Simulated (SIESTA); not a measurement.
# A series of single points on TiO2

System: TiO2 (R-3m, 3 atoms in the cell).
Method: Kohn-Sham DFT of a periodic cell, LDA, PseudoDojo 0.4 standard, converted to PSML, no spin polarisation (SIESTA 5.4.2).

The 7 runs differ only in the geometry, by an even scaling of the cell at fixed fractional positions. The structure derives from a Materials Project entry.

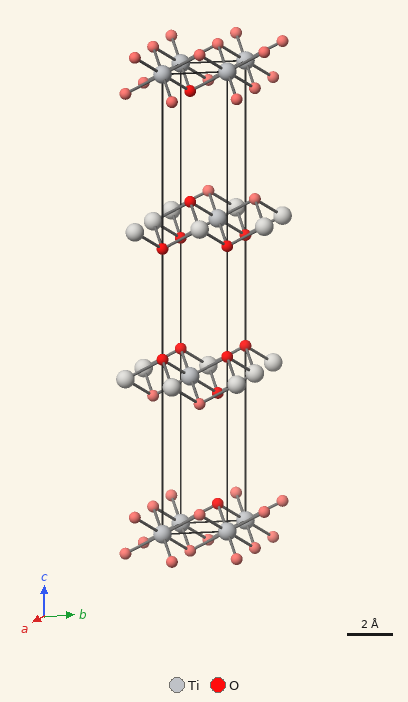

Figure 1. The structure of run 4 (ball-and-stick view of the cell 3 times as large as that of the calculation, set on its symmetry axes, seen slightly off an axis; neighbours outside the cell are drawn fainter). An atom can appear more than once, as a periodic image.

**Input of run 4**
```
SystemName                      TiO2
SystemLabel                     TiO2
NumberOfSpecies                 2
NumberOfAtoms                   3
%block ChemicalSpeciesLabel
  1  22 Ti
  2   8 O
%endblock ChemicalSpeciesLabel

LatticeConstant                 1.0 Ang
%block LatticeVectors
     1.4973312015     0.8644845722     6.9815443949
    -1.4973312015     0.8644845722     6.9815443949
     0.0000000000    -1.7289691445     6.9815443949
%endblock LatticeVectors
AtomicCoordinatesFormat         Fractional
%block AtomicCoordinatesAndAtomicSpecies
     0.0000000000     0.0000000000     0.0000000000  1  Ti
     0.3795330000     0.3795330000     0.3795330000  2  O
     0.6204670000     0.6204670000     0.6204670000  2  O
%endblock AtomicCoordinatesAndAtomicSpecies

%block kgrid.MonkhorstPack
   10   0   0  0.0
    0  10   0  0.0
    0   0  10  0.0
%endblock kgrid.MonkhorstPack
XC.Functional                   LDA
XC.Authors                      PW92
PAO.BasisSize                   DZP
PAO.EnergyShift                 0.003 Ry
Mesh.Cutoff                     800 Ry
OccupationFunction              FD
ElectronicTemperature           0.05 eV
MaxSCFIterations                120
SCF.MustConverge                false
SCF.Mixer.Method                Pulay
SCF.Mixer.Weight                0.25
SCF.Mixer.History               8
SCF.DM.Tolerance                5.0e-05
SCF.H.Tolerance                 1.0e-03 eV
WriteForces                     true
Charge.Mulliken                 end
%block PAO.Basis
  Ti 5
  n=3 0 2
    3.157 0.000
  n=4 0 2
    8.686 0.000
  n=3 1 2
    3.575 0.000
  n=4 1 1
    8.686
  n=3 2 2
    6.229 0.000
%endblock PAO.Basis
```

Command:
```bash
siesta TiO2.fdf > TiO2.out 2>&1
```

Lattice vectors (Å) and fractional positions of run 4:
```
   1.497331    0.864485    6.981544
  -1.497331    0.864485    6.981544
   0.000000   -1.728969    6.981544
Ti  0.000000  0.000000  0.000000
O   0.379533  0.379533  0.379533
O   0.620467  0.620467  0.620467
```

Run 5 differs from it as follows:
```diff
-     1.4973312015     0.8644845722     6.9815443949
-    -1.4973312015     0.8644845722     6.9815443949
-     0.0000000000    -1.7289691445     6.9815443949
+     1.5072475912     0.8702098024     7.0277811357
+    -1.5072475912     0.8702098024     7.0277811357
+     0.0000000000    -1.7404196050     7.0277811357
```

**Results, with one run withheld**

```csv
run,volume per atom (Å³),"free energy per atom, from the lowest run given (meV)",pressure (GPa),gap on the mesh (eV)
1,16.990,4.60,3.65,2.71
2,17.351,0.00,0.48,2.65
3,17.713,2.20,−2.37,2.59
4,18.074,10.51,−4.94,2.53
5,18.436,?,?,?
6,18.797,43.01,−9.31,2.42
7,19.159,66.14,−11.16,2.37
```

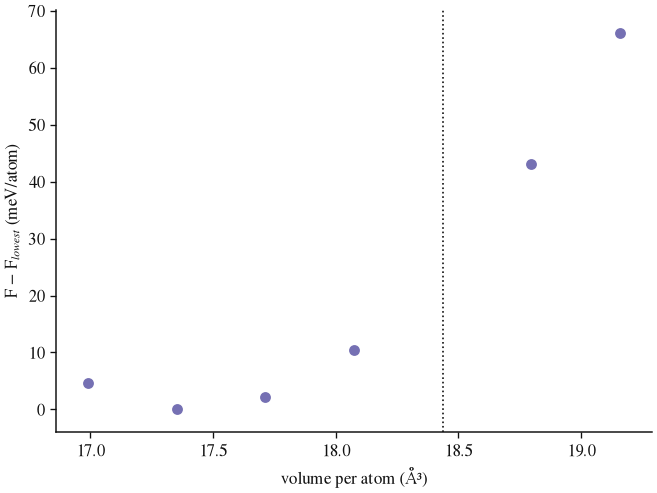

Figure 2. Free energy per atom of the runs given; the dotted line marks run 5.

Fit the runs given and predict run 5.

A cubic polynomial in V^(−2/3) (the Birch–Murnaghan form), fitted to the 6 runs given, misses them by at most 0.01 meV per atom. With x = V^(−2/3) − 0.14567 Å⁻², it reads F = 7.9719 − 5026.4 x + 7.8058e+05 x² + 8.0437e+05 x³ (meV per atom). At run 5 it gives 24.33 meV per atom, and the run itself gives 24.30. The slope of the fit gives a pressure −dF/dV of −7.24 GPa there, and the run prints −7.24 GPa. The fit has its minimum at 17.409 Å³ per atom, where V d²F/dV² gives 143 GPa. Cell shape and fractional positions are held, so this is the stiffness under even scaling; the relaxed bulk modulus wasn't computed and can be far lower in a crystal of layers, chains or molecules like this one. The gap on the mesh goes, without turning, from 2.71 eV in run 1 to 2.37 eV in run 7; run 5 has 2.48 eV. These are gaps of this functional on this mesh, which can miss the band edges; they aren't the measured gap.

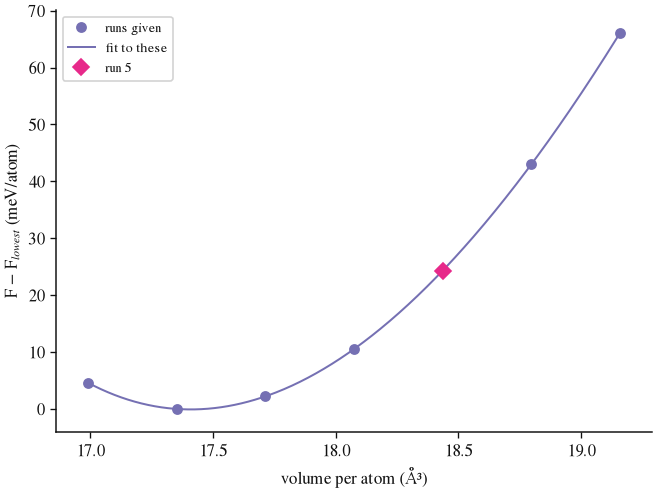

Figure 3. The fit and the withheld run.

**Some lines of the output (run 5)**
```
[...]
outcell: Cell volume (Ang**3)        :     55.3067
stepf: Fermi-Dirac step function
siesta: Etot    =     -2505.272812
siesta: FreeEng =     -2505.272812
        iscf     Eharris(eV)        E_KS(eV)     FreeEng(eV)     dDmax    Ef(eV) dHmax(eV)
siesta: E_KS(eV) =            -2516.8531
siesta: E_KS - E_eggbox =     -2516.8531
siesta: Etot    =     -2516.853067
siesta: FreeEng =     -2516.853067
siesta:         Fermi =      -7.438245
siesta: Cell volume =         55.306738 Ang**3
    Orbital volume contribution        =           2.049994 eV
```

Notes: Points of doubt noted for this run: mulliken charges of long orbitals. With a small basis of atomic orbitals these values can differ much from converged plane-wave results.

Time and hardware: 6 of the runs behind this (LDA single point; inputs of 3 atoms) needed 3.4 to 4 min of wall time each (median 3.7 min), on one thread of Arm Neoverse V2. Launch command of the longest: `siesta < TiO2.fdf > TiO2.out 2>&1`. The hosts were shared with other jobs, which can slow a run.
